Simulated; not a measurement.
# SiHCl (triplet): B2PLYP, RPA-PBE over a scan of the distance Cl1–H2 along a hydrogen transfer, 6-31G

How well do these functionals follow the top wave-function level for SiHCl (triplet) over a scan of the distance Cl1–H2 along a hydrogen transfer?

Computed with an electronic-structure code, Gaussian basis. Level: 6-31G, all electrons in the functionals, frozen cores in the correlation of double hybrids and RPA.

The runs, in order: B2PLYP, RPA-PBE, at 1.189 Å; 1.279 Å; 1.335 Å; 1.391 Å; 1.447 Å; 1.503 Å; 1.560 Å; 1.616 Å; 1.672 Å.

### Step 1. The system

The geometry derives from fragments relaxed apart (PBE0/def2-TZVP) and kept rigid, so it is no stationary point. A hydrogen atom is moved between rigid fragments.

3 atoms, charge 0, spin multiplicity 3.

Atoms are counted from 1 here; the program's logs count them from 0.

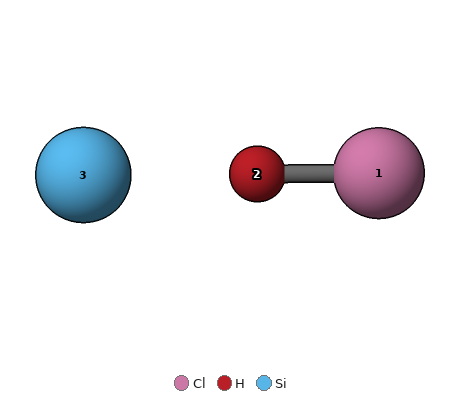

The structure; chlorine pink, hydrogen red, silicon blue; atoms are numbered from 1 in the order of the file.

Coordinates:

```xyz
3

Cl    0.00000    0.00000   -1.46360
H     0.00000    0.00000   -0.18480
Si    0.00000    0.00000    1.64840
```

No dispersion term is added.

The geometry shown and the zero of energy belong to the point 1.279 Å. The yardstick, FCI, and other wave-function levels (R restricted, U unrestricted, valence and pair active spaces) come from earlier runs.

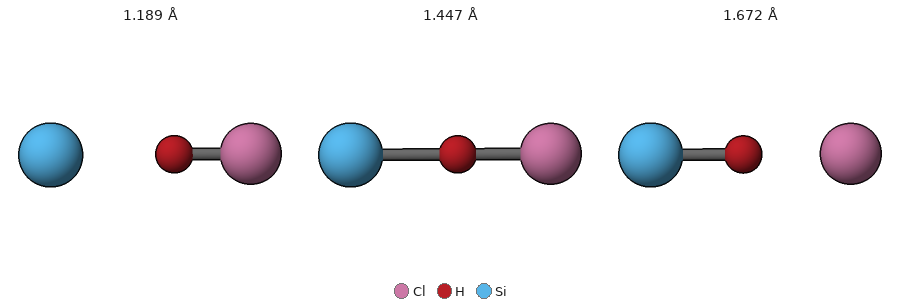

Three points of the scan; sticks are drawn by distance.

### Step 2. B2PLYP, 1.189 Å

Contents of in.yaml:

```yaml
crystal:
  periodic: [false, false, false]
  atoms:
    - {symbol: Cl, position_ang: [0.000000, 0.000000, -1.433667]}
    - {symbol: H, position_ang: [0.000000, 0.000000, -0.244667]}
    - {symbol: Si, position_ang: [0.000000, 0.000000, 1.678333]}
basis:
  gaussian: {orbitals: 6-31G}
magnetization: {spin_polarized: true, initial_magnetization: 2}
hamiltonian: {xc: {name: B2PLYP}}
correlation: {electrons: outside_noble_gas}
```

On the command line:

```
$ dft run in.yaml --threads 1 --pin off --events-out ev --progress --plain --max-ram 3968MiB --backend cpu
```

Standard output:

```text
Functional definition: B2PLYP
  name "B2PLYP"
  cite "Grimme, J. Chem. Phys. 124, 034108 (2006) doi:10.1063/1.2148954"
  cite "Becke, Phys. Rev. A 38, 3098 (1988) doi:10.1103/PhysRevA.38.3098"
  cite "Lee, Yang & Parr, Phys. Rev. B 37, 785 (1988) doi:10.1103/PhysRevB.37.785"
  parameter a = 0.53
  parameter c = 0.27
  exchange = (1 - a)*b88_x + a*exact_x
  correlation = (1 - c)*lyp_c + c*(mp2_os + mp2_ss)
312 factors; integrals over basis functions are off by at most 2.4e-4 eV
mean field evaluation 1: about -20401.0464 eV, gradient 7.7e0 eV
mean field evaluation 2: about -20401.0473 eV, gradient 7.7e0 eV
mean field evaluation 4: about -20401.5734 eV, gradient 6.4e-1 eV
mean field evaluation 8: about -20401.5805 eV, gradient 1.0e-2 eV
mean field evaluation 16: about -20401.5420 eV, gradient 1.4e0 eV
mean field evaluation 32: about -20401.5805 eV, gradient 2.9e-6 eV
mean field -20401.58045725 eV, -749.7442531161 hartree, gradient 2.9e-6 eV, S^2 2.001410; 2 other end points of the search recorded, 0 dependent functions left out
10 core orbitals not correlated: weight in the atoms' cores, before any rotation towards them, 1.000 or more for the frozen orbitals, at most 0.000 for the correlated occupied ones
reference -20401.58057953 eV, -749.7442576098 hartree; 7, 5 occupied and 11, 13 virtual orbitals, 312 factors
second order -2.20953673 eV of doubles, -0.00000000 eV of singles
Total energy: -20402.17715445 eV, -749.7661813336 hartree
```

Wall time 1.6 s (1 thread of AMD EPYC 7R13, shared host).

From the report: ⟨S²⟩ of the determinant 2.001 (pure triplet: 2.00).

### Step 3. B2PLYP, 1.279 Å

Contents of in.yaml:

```yaml
crystal:
  periodic: [false, false, false]
  atoms:
    - {symbol: Cl, position_ang: [0.000000, 0.000000, -1.463600]}
    - {symbol: H, position_ang: [0.000000, 0.000000, -0.184800]}
    - {symbol: Si, position_ang: [0.000000, 0.000000, 1.648400]}
basis:
  gaussian: {orbitals: 6-31G}
magnetization: {spin_polarized: true, initial_magnetization: 2}
hamiltonian: {xc: {name: B2PLYP}}
correlation: {electrons: outside_noble_gas}
```

Launched as before.

Standard output, cut to the lines that bear on the results:

```text
Functional definition: B2PLYP
  name "B2PLYP"
  cite "Grimme, J. Chem. Phys. 124, 034108 (2006) doi:10.1063/1.2148954"
  cite "Becke, Phys. Rev. A 38, 3098 (1988) doi:10.1103/PhysRevA.38.3098"
  cite "Lee, Yang & Parr, Phys. Rev. B 37, 785 (1988) doi:10.1103/PhysRevB.37.785"
[...]
312 factors; integrals over basis functions are off by at most 2.9e-4 eV
[...]
mean field -20401.88122802 eV, -749.7553062379 hartree, gradient 4.5e-6 eV, S^2 2.002557; 2 other end points of the search recorded, 0 dependent functions left out
10 core orbitals not correlated: weight in the atoms' cores, before any rotation towards them, 1.000 or more for the frozen orbitals, at most 0.000 for the correlated occupied ones
reference -20401.88135072 eV, -749.7553107469 hartree; 7, 5 occupied and 11, 13 virtual orbitals, 312 factors
second order -2.29852020 eV of doubles, -0.00000000 eV of singles
Total energy: -20402.50195117 eV, -749.7781173930 hartree
```

Wall time 1.1 s (1 thread of AMD EPYC 7R13, shared host).

From the report: ⟨S²⟩ of the determinant 2.003 (pure triplet: 2.00).

### Step 4. B2PLYP, 1.335 Å

Contents of in.yaml:

```yaml
crystal:
  periodic: [false, false, false]
  atoms:
    - {symbol: Cl, position_ang: [0.000000, 0.000000, -1.482333]}
    - {symbol: H, position_ang: [0.000000, 0.000000, -0.147333]}
    - {symbol: Si, position_ang: [0.000000, 0.000000, 1.629667]}
basis:
  gaussian: {orbitals: 6-31G}
magnetization: {spin_polarized: true, initial_magnetization: 2}
hamiltonian: {xc: {name: B2PLYP}}
correlation: {electrons: outside_noble_gas}
```

Same command.

Standard output, cut to the lines that bear on the results:

```text
Functional definition: B2PLYP
  name "B2PLYP"
  cite "Grimme, J. Chem. Phys. 124, 034108 (2006) doi:10.1063/1.2148954"
  cite "Becke, Phys. Rev. A 38, 3098 (1988) doi:10.1103/PhysRevA.38.3098"
  cite "Lee, Yang & Parr, Phys. Rev. B 37, 785 (1988) doi:10.1103/PhysRevB.37.785"
[...]
312 factors; integrals over basis functions are off by at most 3.0e-4 eV
[...]
mean field -20401.95009731 eV, -749.7578371378 hartree, gradient 5.2e-6 eV, S^2 2.003650; 2 other end points of the search recorded, 0 dependent functions left out
10 core orbitals not correlated: weight in the atoms' cores, before any rotation towards them, 1.000 or more for the frozen orbitals, at most 0.000 for the correlated occupied ones
reference -20401.95022031 eV, -749.7578416578 hartree; 7, 5 occupied and 11, 13 virtual orbitals, 312 factors
second order -2.34783140 eV of doubles, -0.00000000 eV of singles
Total energy: -20402.58413479 eV, -749.7811375852 hartree
```

It took 1.1 s on 1 thread of AMD EPYC 7R13, shared host.

From the report: ⟨S²⟩ of the determinant 2.004 (pure triplet: 2.00).

From 1.279 Å: -0.082 eV.

### Step 5. B2PLYP, 1.391 Å

Contents of in.yaml:

```yaml
crystal:
  periodic: [false, false, false]
  atoms:
    - {symbol: Cl, position_ang: [0.000000, 0.000000, -1.501000]}
    - {symbol: H, position_ang: [0.000000, 0.000000, -0.110000]}
    - {symbol: Si, position_ang: [0.000000, 0.000000, 1.611000]}
basis:
  gaussian: {orbitals: 6-31G}
magnetization: {spin_polarized: true, initial_magnetization: 2}
hamiltonian: {xc: {name: B2PLYP}}
correlation: {electrons: outside_noble_gas}
```

The command is unchanged.

Standard output, cut to the lines that bear on the results:

```text
Functional definition: B2PLYP
  name "B2PLYP"
  cite "Grimme, J. Chem. Phys. 124, 034108 (2006) doi:10.1063/1.2148954"
  cite "Becke, Phys. Rev. A 38, 3098 (1988) doi:10.1103/PhysRevA.38.3098"
  cite "Lee, Yang & Parr, Phys. Rev. B 37, 785 (1988) doi:10.1103/PhysRevB.37.785"
[...]
312 factors; integrals over basis functions are off by at most 3.1e-4 eV
[...]
mean field -20401.96384249 eV, -749.7583422638 hartree, gradient 5.2e-6 eV, S^2 2.004971; 2 other end points of the search recorded, 0 dependent functions left out
10 core orbitals not correlated: weight in the atoms' cores, before any rotation towards them, 1.000 or more for the frozen orbitals, at most 0.000 for the correlated occupied ones
reference -20401.96396580 eV, -749.7583467951 hartree; 7, 5 occupied and 11, 13 virtual orbitals, 312 factors
second order -2.38878338 eV of doubles, -0.00000000 eV of singles
Total energy: -20402.60893731 eV, -749.7820490610 hartree
```

It took 1.2 s on 1 thread of AMD EPYC 7R13, shared host.

From the report: ⟨S²⟩ of the determinant 2.005 (pure triplet: 2.00).

From 1.279 Å: -0.107 eV.

### Step 6. B2PLYP, 1.447 Å

Contents of in.yaml:

```yaml
crystal:
  periodic: [false, false, false]
  atoms:
    - {symbol: Cl, position_ang: [0.000000, 0.000000, -1.519667]}
    - {symbol: H, position_ang: [0.000000, 0.000000, -0.072667]}
    - {symbol: Si, position_ang: [0.000000, 0.000000, 1.592333]}
basis:
  gaussian: {orbitals: 6-31G}
magnetization: {spin_polarized: true, initial_magnetization: 2}
hamiltonian: {xc: {name: B2PLYP}}
correlation: {electrons: outside_noble_gas}
```

Launched as before.

Standard output, cut to the lines that bear on the results:

```text
Functional definition: B2PLYP
  name "B2PLYP"
  cite "Grimme, J. Chem. Phys. 124, 034108 (2006) doi:10.1063/1.2148954"
  cite "Becke, Phys. Rev. A 38, 3098 (1988) doi:10.1103/PhysRevA.38.3098"
  cite "Lee, Yang & Parr, Phys. Rev. B 37, 785 (1988) doi:10.1103/PhysRevB.37.785"
[...]
312 factors; integrals over basis functions are off by at most 2.9e-4 eV
[...]
mean field -20401.94139378 eV, -749.7575172889 hartree, gradient 6.6e-6 eV, S^2 2.006334; 2 other end points of the search recorded, 0 dependent functions left out
10 core orbitals not correlated: weight in the atoms' cores, before any rotation towards them, 1.000 or more for the frozen orbitals, at most 0.000 for the correlated occupied ones
reference -20401.94151741 eV, -749.7575218321 hartree; 7, 5 occupied and 11, 13 virtual orbitals, 312 factors
second order -2.41893792 eV of doubles, -0.00000000 eV of singles
Total energy: -20402.59463065 eV, -749.7815233009 hartree
```

It took 1.2 s on 1 thread of AMD EPYC 7R13, shared host.

From the report: ⟨S²⟩ of the determinant 2.006 (pure triplet: 2.00).

From 1.279 Å: -0.093 eV.

### Step 7. B2PLYP, 1.503 Å

Contents of in.yaml:

```yaml
crystal:
  periodic: [false, false, false]
  atoms:
    - {symbol: Cl, position_ang: [0.000000, 0.000000, -1.538333]}
    - {symbol: H, position_ang: [0.000000, 0.000000, -0.035333]}
    - {symbol: Si, position_ang: [0.000000, 0.000000, 1.573667]}
basis:
  gaussian: {orbitals: 6-31G}
magnetization: {spin_polarized: true, initial_magnetization: 2}
hamiltonian: {xc: {name: B2PLYP}}
correlation: {electrons: outside_noble_gas}
```

Launched as before.

Standard output, cut to the lines that bear on the results:

```text
Functional definition: B2PLYP
  name "B2PLYP"
  cite "Grimme, J. Chem. Phys. 124, 034108 (2006) doi:10.1063/1.2148954"
  cite "Becke, Phys. Rev. A 38, 3098 (1988) doi:10.1103/PhysRevA.38.3098"
  cite "Lee, Yang & Parr, Phys. Rev. B 37, 785 (1988) doi:10.1103/PhysRevB.37.785"
[...]
312 factors; integrals over basis functions are off by at most 2.8e-4 eV
[...]
mean field -20401.89231794 eV, -749.7557137851 hartree, gradient 8.2e-6 eV, S^2 2.007458; 2 other end points of the search recorded, 0 dependent functions left out
10 core orbitals not correlated: weight in the atoms' cores, before any rotation towards them, 1.000 or more for the frozen orbitals, at most 0.000 for the correlated occupied ones
reference -20401.89244191 eV, -749.7557183408 hartree; 7, 5 occupied and 11, 13 virtual orbitals, 312 factors
second order -2.43650515 eV of doubles, -0.00000000 eV of singles
Total energy: -20402.55029830 eV, -749.7798941172 hartree
```

It took 1.2 s on 1 thread of AMD EPYC 7R13, shared host.

From the report: ⟨S²⟩ of the determinant 2.007 (pure triplet: 2.00).

From 1.279 Å: -0.048 eV.

### Step 8. B2PLYP, 1.560 Å

Contents of in.yaml:

```yaml
crystal:
  periodic: [false, false, false]
  atoms:
    - {symbol: Cl, position_ang: [0.000000, 0.000000, -1.557333]}
    - {symbol: H, position_ang: [0.000000, 0.000000, 0.002667]}
    - {symbol: Si, position_ang: [0.000000, 0.000000, 1.554667]}
basis:
  gaussian: {orbitals: 6-31G}
magnetization: {spin_polarized: true, initial_magnetization: 2}
hamiltonian: {xc: {name: B2PLYP}}
correlation: {electrons: outside_noble_gas}
```

Same command.

Standard output, cut to the lines that bear on the results:

```text
Functional definition: B2PLYP
  name "B2PLYP"
  cite "Grimme, J. Chem. Phys. 124, 034108 (2006) doi:10.1063/1.2148954"
  cite "Becke, Phys. Rev. A 38, 3098 (1988) doi:10.1103/PhysRevA.38.3098"
  cite "Lee, Yang & Parr, Phys. Rev. B 37, 785 (1988) doi:10.1103/PhysRevB.37.785"
[...]
312 factors; integrals over basis functions are off by at most 2.7e-4 eV
[...]
mean field -20401.81659574 eV, -749.7529310454 hartree, gradient 1.0e-6 eV, S^2 2.008096; 2 other end points of the search recorded, 0 dependent functions left out
10 core orbitals not correlated: weight in the atoms' cores, before any rotation towards them, 1.000 or more for the frozen orbitals, at most 0.000 for the correlated occupied ones
reference -20401.81672003 eV, -749.7529356131 hartree; 7, 5 occupied and 11, 13 virtual orbitals, 312 factors
second order -2.44108484 eV of doubles, -0.00000000 eV of singles
Total energy: -20402.47581294 eV, -749.7771568306 hartree
```

Wall time 1.1 s (1 thread of AMD EPYC 7R13, shared host).

From the report: ⟨S²⟩ of the determinant 2.008 (pure triplet: 2.00).

From 1.279 Å: +0.026 eV.

### Step 9. B2PLYP, 1.616 Å

Contents of in.yaml:

```yaml
crystal:
  periodic: [false, false, false]
  atoms:
    - {symbol: Cl, position_ang: [0.000000, 0.000000, -1.576000]}
    - {symbol: H, position_ang: [0.000000, 0.000000, 0.040000]}
    - {symbol: Si, position_ang: [0.000000, 0.000000, 1.536000]}
basis:
  gaussian: {orbitals: 6-31G}
magnetization: {spin_polarized: true, initial_magnetization: 2}
hamiltonian: {xc: {name: B2PLYP}}
correlation: {electrons: outside_noble_gas}
```

Same command.

Standard output, cut to the lines that bear on the results:

```text
Functional definition: B2PLYP
  name "B2PLYP"
  cite "Grimme, J. Chem. Phys. 124, 034108 (2006) doi:10.1063/1.2148954"
  cite "Becke, Phys. Rev. A 38, 3098 (1988) doi:10.1103/PhysRevA.38.3098"
  cite "Lee, Yang & Parr, Phys. Rev. B 37, 785 (1988) doi:10.1103/PhysRevB.37.785"
[...]
312 factors; integrals over basis functions are off by at most 2.6e-4 eV
[...]
mean field -20401.71137719 eV, -749.7490643350 hartree, gradient 1.3e-6 eV, S^2 2.008128; 2 other end points of the search recorded, 0 dependent functions left out
10 core orbitals not correlated: weight in the atoms' cores, before any rotation towards them, 1.000 or more for the frozen orbitals, at most 0.000 for the correlated occupied ones
reference -20401.71150172 eV, -749.7490689115 hartree; 7, 5 occupied and 11, 13 virtual orbitals, 312 factors
second order -2.43370706 eV of doubles, -0.00000000 eV of singles
Total energy: -20402.36860263 eV, -749.7732169244 hartree
```

It took 1.4 s on 1 thread of AMD EPYC 7R13, shared host.

From the report: ⟨S²⟩ of the determinant 2.008 (pure triplet: 2.00).

From 1.279 Å: +0.133 eV.

### Step 10. B2PLYP, 1.672 Å

Contents of in.yaml:

```yaml
crystal:
  periodic: [false, false, false]
  atoms:
    - {symbol: Cl, position_ang: [0.000000, 0.000000, -1.594667]}
    - {symbol: H, position_ang: [0.000000, 0.000000, 0.077333]}
    - {symbol: Si, position_ang: [0.000000, 0.000000, 1.517333]}
basis:
  gaussian: {orbitals: 6-31G}
magnetization: {spin_polarized: true, initial_magnetization: 2}
hamiltonian: {xc: {name: B2PLYP}}
correlation: {electrons: outside_noble_gas}
```

The command is unchanged.

Standard output, cut to the lines that bear on the results:

```text
Functional definition: B2PLYP
  name "B2PLYP"
  cite "Grimme, J. Chem. Phys. 124, 034108 (2006) doi:10.1063/1.2148954"
  cite "Becke, Phys. Rev. A 38, 3098 (1988) doi:10.1103/PhysRevA.38.3098"
  cite "Lee, Yang & Parr, Phys. Rev. B 37, 785 (1988) doi:10.1103/PhysRevB.37.785"
[...]
312 factors; integrals over basis functions are off by at most 2.4e-4 eV
[...]
mean field -20401.56432611 eV, -749.7436603075 hartree, gradient 1.7e-6 eV, S^2 2.007663; 2 other end points of the search recorded, 0 dependent functions left out
10 core orbitals not correlated: weight in the atoms' cores, before any rotation towards them, 1.000 or more for the frozen orbitals, at most 0.000 for the correlated occupied ones
reference -20401.56445075 eV, -749.7436648880 hartree; 7, 5 occupied and 11, 13 virtual orbitals, 312 factors
second order -2.41682516 eV of doubles, -0.00000000 eV of singles
Total energy: -20402.21699354 eV, -749.7676453934 hartree
```

Wall time 1 s (1 thread of AMD EPYC 7R13, shared host).

From the report: ⟨S²⟩ of the determinant 2.008 (pure triplet: 2.00).

From 1.279 Å: +0.285 eV.

### Step 11. RPA-PBE, 1.189 Å

Contents of in.yaml:

```yaml
crystal:
  periodic: [false, false, false]
  atoms:
    - {symbol: Cl, position_ang: [0.000000, 0.000000, -1.433667]}
    - {symbol: H, position_ang: [0.000000, 0.000000, -0.244667]}
    - {symbol: Si, position_ang: [0.000000, 0.000000, 1.678333]}
basis:
  gaussian: {orbitals: 6-31G}
magnetization: {spin_polarized: true, initial_magnetization: 2}
hamiltonian: {xc: {name: PBE}}
correlation: {method: rpa, electrons: outside_noble_gas}
```

The command is unchanged.

Standard output, cut to the lines that bear on the results:

```text
Functional definition: PBE
  name "PBE"
  cite "Perdew, Burke & Ernzerhof, Phys. Rev. Lett. 77, 3865 (1996) doi:10.1103/PhysRevLett.77.3865"
  parent pbe
[...]
312 factors; integrals over basis functions are off by at most 2.4e-4 eV
[...]
mean field -20401.57191722 eV, -749.7439392755 hartree, gradient 9.1e-7 eV, S^2 2.000907; 8 other end points of the search recorded, 0 dependent functions left out
10 core orbitals not correlated: weight in the atoms' cores, before any rotation towards them, 1.000 or more for the frozen orbitals, at most 0.000 for the correlated occupied ones
reference -20376.38620542 eV, -748.8183814384 hartree; 7, 5 occupied and 11, 13 virtual orbitals, 312 factors
Total energy: -20380.42668299 eV, -748.9668662507 hartree
```

Wall time 2.6 s (1 thread of AMD EPYC 7R13, shared host).

From the report: ⟨S²⟩ of the determinant 2.001 (pure triplet: 2.00).

### Step 12. RPA-PBE, 1.279 Å

Contents of in.yaml:

```yaml
crystal:
  periodic: [false, false, false]
  atoms:
    - {symbol: Cl, position_ang: [0.000000, 0.000000, -1.463600]}
    - {symbol: H, position_ang: [0.000000, 0.000000, -0.184800]}
    - {symbol: Si, position_ang: [0.000000, 0.000000, 1.648400]}
basis:
  gaussian: {orbitals: 6-31G}
magnetization: {spin_polarized: true, initial_magnetization: 2}
hamiltonian: {xc: {name: PBE}}
correlation: {method: rpa, electrons: outside_noble_gas}
```

The command is unchanged.

Standard output, cut to the lines that bear on the results:

```text
Functional definition: PBE
  name "PBE"
  cite "Perdew, Burke & Ernzerhof, Phys. Rev. Lett. 77, 3865 (1996) doi:10.1103/PhysRevLett.77.3865"
  parent pbe
[...]
312 factors; integrals over basis functions are off by at most 2.9e-4 eV
[...]
mean field -20401.96379723 eV, -749.7583406005 hartree, gradient 1.2e-6 eV, S^2 2.001192; 8 other end points of the search recorded, 0 dependent functions left out
10 core orbitals not correlated: weight in the atoms' cores, before any rotation towards them, 1.000 or more for the frozen orbitals, at most 0.000 for the correlated occupied ones
reference -20376.58217335 eV, -748.8255831272 hartree; 7, 5 occupied and 11, 13 virtual orbitals, 312 factors
Total energy: -20380.71398249 eV, -748.9774243123 hartree
```

Run time: 2.6 s. Hardware: 1 thread of AMD EPYC 7R13, shared host.

From the report: ⟨S²⟩ of the determinant 2.001 (pure triplet: 2.00).

### Step 13. RPA-PBE, 1.335 Å

Contents of in.yaml:

```yaml
crystal:
  periodic: [false, false, false]
  atoms:
    - {symbol: Cl, position_ang: [0.000000, 0.000000, -1.482333]}
    - {symbol: H, position_ang: [0.000000, 0.000000, -0.147333]}
    - {symbol: Si, position_ang: [0.000000, 0.000000, 1.629667]}
basis:
  gaussian: {orbitals: 6-31G}
magnetization: {spin_polarized: true, initial_magnetization: 2}
hamiltonian: {xc: {name: PBE}}
correlation: {method: rpa, electrons: outside_noble_gas}
```

Same command.

Standard output, cut to the lines that bear on the results:

```text
Functional definition: PBE
  name "PBE"
  cite "Perdew, Burke & Ernzerhof, Phys. Rev. Lett. 77, 3865 (1996) doi:10.1103/PhysRevLett.77.3865"
  parent pbe
[...]
312 factors; integrals over basis functions are off by at most 3.0e-4 eV
[...]
mean field -20402.08173788 eV, -749.7626748395 hartree, gradient 2.3e-6 eV, S^2 2.001420; 8 other end points of the search recorded, 0 dependent functions left out
10 core orbitals not correlated: weight in the atoms' cores, before any rotation towards them, 1.000 or more for the frozen orbitals, at most 0.000 for the correlated occupied ones
reference -20376.58577462 eV, -748.8257154713 hartree; 7, 5 occupied and 11, 13 virtual orbitals, 312 factors
Total energy: -20380.77368512 eV, -748.9796183434 hartree
```

Wall time 2.3 s (1 thread of AMD EPYC 7R13, shared host).

From the report: ⟨S²⟩ of the determinant 2.001 (pure triplet: 2.00).

From 1.279 Å: -0.060 eV.

### Step 14. RPA-PBE, 1.391 Å

Contents of in.yaml:

```yaml
crystal:
  periodic: [false, false, false]
  atoms:
    - {symbol: Cl, position_ang: [0.000000, 0.000000, -1.501000]}
    - {symbol: H, position_ang: [0.000000, 0.000000, -0.110000]}
    - {symbol: Si, position_ang: [0.000000, 0.000000, 1.611000]}
basis:
  gaussian: {orbitals: 6-31G}
magnetization: {spin_polarized: true, initial_magnetization: 2}
hamiltonian: {xc: {name: PBE}}
correlation: {method: rpa, electrons: outside_noble_gas}
```

The command is unchanged.

Standard output, cut to the lines that bear on the results:

```text
Functional definition: PBE
  name "PBE"
  cite "Perdew, Burke & Ernzerhof, Phys. Rev. Lett. 77, 3865 (1996) doi:10.1103/PhysRevLett.77.3865"
  parent pbe
[...]
312 factors; integrals over basis functions are off by at most 3.1e-4 eV
[...]
mean field -20402.13477969 eV, -749.7646240901 hartree, gradient 3.7e-6 eV, S^2 2.001666; 12 other end points of the search recorded, 0 dependent functions left out
10 core orbitals not correlated: weight in the atoms' cores, before any rotation towards them, 1.000 or more for the frozen orbitals, at most 0.000 for the correlated occupied ones
reference -20376.53747864 eV, -748.8239406267 hartree; 7, 5 occupied and 11, 13 virtual orbitals, 312 factors
Total energy: -20380.77930144 eV, -748.9798247395 hartree
```

It took 2.8 s on 1 thread of AMD EPYC 7R13, shared host.

From the report: ⟨S²⟩ of the determinant 2.002 (pure triplet: 2.00).

From 1.279 Å: -0.065 eV.

(Part 1 of 2 ends here.)
